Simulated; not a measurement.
# Phonons of ZrIr (Pm-3m) against volume, part 2 of 2

Wanted: mode Grüneisen parameters of ZrIr (Pm-3m).

DFT PBEsol, scalar-relativistic, plane waves, PAW; PAW set soft_1.

So far, highest frequency on the path or at a solved wavevector (cm⁻¹): step 2 (response at finite wavevector) 229; step 4 (volume ratio 0.97) 240.

## Step 5: Relaxing at another volume, volume ratio 1.03

The volume is scaled by 1.03 and held; symmetry leaves nothing to relax, so this is a single point. The modes can then be followed against volume.

Input file input.yaml:

```yaml
crystal:
  lattice:
    - [3.2992974996, 0.0, 0.0]
    - [0.0, 3.2992974996, 0.0]
    - [0.0, 0.0, 3.2992974996]
  atoms:
    - { symbol: Zr, position: [0.5, 0.5, 0.5] }
    - { symbol: Ir, position: [0.0, 0.0, 0.0] }
kpoints:
  mp_grid: { grid: [12, 12, 12] }
hamiltonian:
  xc: pbesol
  pseudopotentials: { kind: paw, paw: { folder: soft_1 }, xc_functional: pbe }
scf:
  occupations: { method: methfessel_paxton, width: 0.2 }
output:
  forces: true
  stress: true
  eigenvalues: true
```

Run with:

```bash
dft run input.yaml --threads 4 --pin off --max-ram 10240MiB --backend cpu --events-out ev --progress --plain --runs-dir out
```

Numbers of over 12 decimals in the logs are rounded to 6 here.

Output:

```text
[...]
Crystal: 2 atoms, lattice volume = 35.914 Å³
Basis set: ecut = 420 eV, 739 PW (Γ), exchange–correlation on 48×48×48 points (8 copies of the dense FFT grid, shifted against one another)
Bands: 19, of which v1, the nominal top of the filled ones, is band 15 counted from 1 (14 counted from 0)
Symmetry: 48 space group operations
[...]
k-points: 84 of 1728
[...]
--- Band table (eV; the first three rows and the last of 84) ---
  k-point 0: bands = [... 11 lower, 16.8577, 16.8577, 16.8577, 20.6041, 20.6041, 23.6088, 23.6088, 23.6088]
  k-point 1: bands = [... 11 lower, 16.8413, 16.8413, 16.8959, 20.4417, 20.6594, 23.0691, 23.0691, 23.5148]
  k-point 2: bands = [... 11 lower, 16.8015, 16.8015, 17.0049, 19.9967, 20.7747, 22.1008, 22.1008, 23.2574]
  k-point 83: bands = [... 11 lower, 16.7867, 16.7867, 16.7867, 18.6534, 18.6534, 22.0585, 23.9003, 23.9003]
[key lines of the parts left out:]
SCF converged after 7 iterations
Free energy (F): -15930.607412 eV
Fermi energy:    19.272881 eV
P = ⅓ Tr σ = -5.7361 GPa (-57.361 kbar)
```

Wall time 0.84 s (4 threads of Arm Neoverse V2, shared host); peak memory 0.35 GiB.

Numbers from this step:

- pressure: -5.736 GPa
- volume per atom: 17.96 Å³

The run ends at a pressure of -5.74 GPa.

## Step 6: Phonons at the other volume, volume ratio 1.03

The phonons are repeated at this volume on the same k and q meshes.

input.yaml, as its differences from that of step 5:

```diff
@@ -16,4 +16,11 @@
 output:
-  forces: true
-  stress: true
   eigenvalues: true
+phonons:
+  method: dfpt
+  qmesh: [4, 4, 4]
+  temperatures: { t_max: 1000, t_step: 50 }
+  qpath:
+    path:
+      - [[0.0, 0.0, 0.0], [0.0, 0.5, 0.0], [0.5, 0.5, 0.0], [0.0, 0.0, 0.0], [0.5, 0.5, 0.5], [0.0, 0.5, 0.0]]
+      - [[0.5, 0.5, 0.5], [0.5, 0.5, 0.0]]
+    npoints: 10
```

Output:

```text
[...]
Crystal: 2 atoms, lattice volume = 35.914 Å³
Basis set: ecut = 420 eV, 739 PW (Γ), exchange–correlation on 48×48×48 points (8 copies of the dense FFT grid, shifted against one another)
Bands: 19, of which v1, the nominal top of the filled ones, is band 15 counted from 1 (14 counted from 0)
Symmetry: 48 space group operations
k-points: 84 of 1728
[...]
k-point 83: bands = [... 11 lower, 16.7866, 16.7866, 16.7866, 18.6533, 18.6533, 22.0585, 23.9003, 23.9003]
[...]
ASR residual: 3.389e-5 → 0.000e0 eV/Å²; symmetrization residual: 2.208e-5 eV/Å²
  ASR residual per site (eV/Å²): 3.39e-5 7.60e-6
  Γ frequencies (cm⁻¹): 0.00 0.00 0.00 145.37 145.37 145.37
--- Phonons (arbitrary-q DFPT): 10 irreducible q on the 4×4×4 mesh ---
[...]
interpolated dispersion: 62 rows × 6 modes
[...]
[key lines of the parts left out:]
SCF converged after 10 iterations
Free energy (F): -15930.607412 eV
Fermi energy:    19.272855 eV
```

It took 4.2 min on 4 threads; peak memory 1.8 GiB; 16 min of CPU time.

This step gave:

```
sum-rule residual before enforcement                    : 3.39e-5 eV/Å²
lowest frequency on the path                            : -62.64 cm⁻¹
highest frequency on the path or at a solved wavevector : 219.3 cm⁻¹
highest optical mode at the zone centre (no LO-TO term) : 145.4 cm⁻¹
lowest optical zone-centre mode                         : 145.4 cm⁻¹
lowest mode on the q mesh (acoustic modes at Γ apart)   : -62.64 cm⁻¹
```

Frequencies (cm⁻¹) solved at each irreducible wavevector; negative means imaginary. Frequencies by wavevector, by row:

```tsv
q in reciprocal lattice units	star	mode 1	mode 2	mode 3	mode 4	mode 5	mode 6
0 0 0	1	0	0	0	145.4	145.4	145.4
0 0 0.25	6	44.7	44.7	65.6	134.8	134.8	157.3
0 0 -0.5	3	51.1	51.1	86.6	113.7	113.7	219.3
0 0.25 0.25	12	-22.6	34.9	48.7	125.5	154.8	160.2
0 0.25 -0.5	12	-47.2	33.6	41.2	122.5	152	205.5
0 -0.5 -0.5	3	-49.4	-38.1	-38.1	129.1	191.1	191.1
0.25 0.25 0.25	8	-62.6	-38.7	-38.7	151.5	155.5	155.5
0.25 0.25 -0.5	12	-55.8	-25.5	45.5	147.8	148.6	197
0.25 -0.5 -0.5	6	-56.1	29.9	29.9	153.7	189.8	189.8
-0.5 -0.5 -0.5	1	25.3	25.3	25.3	192	192	192
```

The highest optical mode at the zone centre (no LO-TO term) is 145.4 cm⁻¹, -13.9 cm⁻¹ against the base run.

## Step 7: Grüneisen parameters

The Grüneisen parameter of a mode is minus the logarithmic change of its frequency with volume, −d ln ω / d ln V; weighted by heat capacity it gives the expansion.

Numbers from this step:

```
bulk modulus : 208.1 GPa
```

The phonon branches at the labelled points (cm⁻¹):

```tsv
point	branch 1	branch 2	branch 3	branch 4	branch 5	branch 6
Γ	0	0	0	159	159	159
X	61	61	93	123	123	229
M	-37	-37	-31	140	205	205
Γ	0	0	0	159	159	159
R	46	46	46	202	202	202
X	61	61	93	123	123	229
jump to R	46	46	46	202	202	202
M	-37	-37	-31	140	205	205
```

The same for volume x 0.97:

```tsv
point	branch 1	branch 2	branch 3	branch 4	branch 5	branch 6
Γ	0	0	0	173	173	173
X	71	71	99	132	132	240
M	-39	-39	24	151	220	220
Γ	0	0	0	173	173	173
R	62	62	62	213	213	213
X	71	71	99	132	132	240
R	62	62	62	213	213	213
M	-39	-39	24	151	220	220
```

The same for volume x 1.03:

```tsv
point	branch 1	branch 2	branch 3	branch 4	branch 5	branch 6
Γ	0	0	0	145	145	145
X	51	51	87	114	114	219
M	-49	-38	-38	129	191	191
Γ	0	0	0	145	145	145
R	25	25	25	192	192	192
X	51	51	87	114	114	219
R	25	25	25	192	192	192
M	-49	-38	-38	129	191	191
```

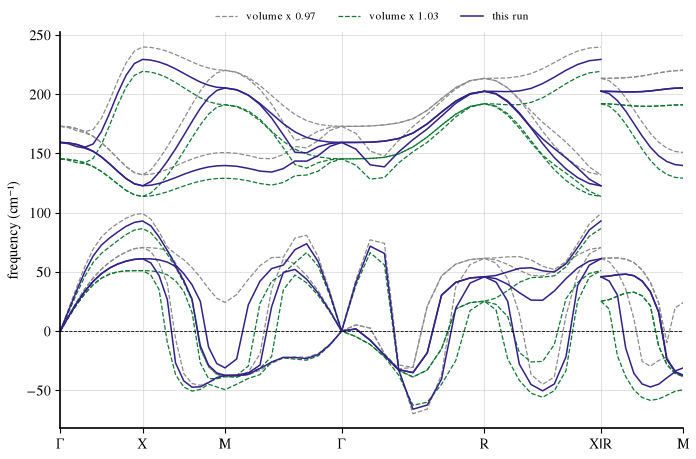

Phonon branches along the path; dashed: volume x 0.97 and volume x 1.03.

## Step 8: What came out

```yaml
bulk_modulus: 208 GPa
```

No expansion is given, because modes are imaginary at one volume or more. The highest optical mode at Γ goes from 173 to 145 cm⁻¹ as the cell grows, a Grüneisen parameter of 2.89. Branches are matched by rank, so values near crossings are rough. With no gap, or one that is small against the smearing, the frequencies hang on the k mesh and the smearing, most of all near Kohn anomalies. The phonon runs are without spin polarisation, although the cell has an odd electron count. Spin-orbit coupling is left out, which can matter for the heavy elements here. The PAW files were made for PBE and serve the other functionals too.

[Logs are printed without paths, hosts, clocks, repeated set-up lines and the standing remarks that a program may print on its own settings, such as how far it seeks lower states.]

[Hosts, paths, dates, database ids (printed as entryN), source tags and the programs' standing remarks are cut or masked in the printed files.]
